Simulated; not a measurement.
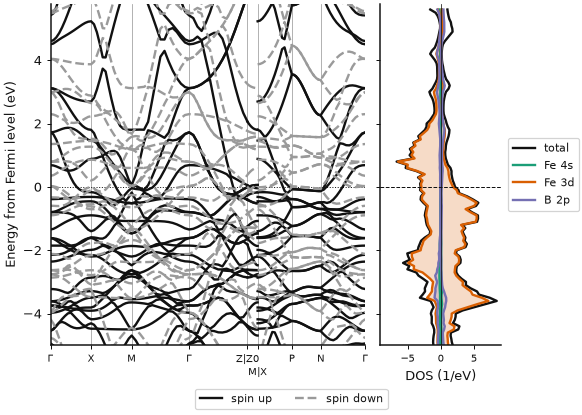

Band structure and density of states. Energies are counted from the Fermi level. The partial curves are projected on Löwdin-orthogonalised atomic shells. Spin-down states are drawn negative.

### Which Bravais lattice do the labels of the path belong to?

A body-centred tetragonal lattice: the path Γ–X–M–Γ–Z|Z0–M|X–P–N–Γ runs through the special points of its Brillouin zone.

This input was run:

```
crystal:
  lattice:
    - [-2.5244532366, 2.5244532366, 2.1156415467]
    - [2.5244532366, -2.5244532366, 2.1156415467]
    - [2.5244532366, 2.5244532366, -2.1156415467]
  atoms:
    - { symbol: Fe, position: [0.1666787195, 0.6666787195, 0.833357439], spin: 2.06 }
    - { symbol: Fe, position: [0.3333212805, 0.1666787195, 0.5], spin: 2.06 }
    - { symbol: Fe, position: [0.8333212805, 0.3333212805, 0.166642561], spin: 2.06 }
    - { symbol: Fe, position: [0.6666787195, 0.8333212805, 0.5], spin: 2.06 }
    - { symbol: B, position: [0.75, 0.75, 0.0], spin: -0.13 }
    - { symbol: B, position: [0.25, 0.25, 0.0], spin: -0.13 }
basis:
  ecutwfc: 420
kpoints:
  mp_grid: { grid: [12, 12, 12] }
  band_path:
    path:
      - [[0.0, 0.0, 0.0], [0.0, 0.0, 0.5], [-0.5, 0.5, 0.5], [0.0, 0.0, 0.0], [0.42558585, 0.42558585, -0.42558585]]
      - [[-0.42558585, 0.57441415, 0.42558585], [-0.5, 0.5, 0.5]]
      - [[0.0, 0.0, 0.5], [0.25, 0.25, 0.25], [0.0, 0.5, 0.0], [0.0, 0.0, 0.0]]
    npoints: 14
hamiltonian:
  xc: lda
scf:
  occupations: { method: gaussian, width: 0.1 }
  n_extra_bands: 15
output:
  forces: true
  stress: true
  eigenvalues: true
  populations: true
  dos: { projected: true, de: 0.02, nscf_kmesh: { grid: [18, 18, 18] } }
  bader: true
  write_density: true
  write_potential: true
  elf: true
  volumetric_format: npy
magnetization:
  spin_polarized: true
```

Run as:
```bash
dft run input.yaml --threads 2 --pin off --max-ram 5120MiB --backend cpu --events-out ev --progress --plain --runs-dir out
```

### Metal, semiconductor or insulator?

A metal: bands cross the Fermi level along this path.

### What is the density of states at the Fermi level?

The density of states at the Fermi level is about 5.2 per eV and cell (mean within 0.25 eV), or 0.87 per atom.

### Where is the centre of the Fe 3d band?

Over the range shown, the centre of the Fe 3d weight lies 1.1 eV below the Fermi level, and about 70 % of the shell is filled. The centres of the two spins are 1.4 eV apart (the exchange splitting).

### What carries the states at the Fermi level?

By projected weight, the states within 0.3 eV of the Fermi level are Fe 3d almost alone.

The cell is at −20 GPa in this functional.

The LDA single point behind this (6 atoms in its input) took 97 s (wall time) on 2 threads of Arm Neoverse V2, with a peak memory of 1.2 GiB. The host was shared, so the time is rough. The program was a development build.
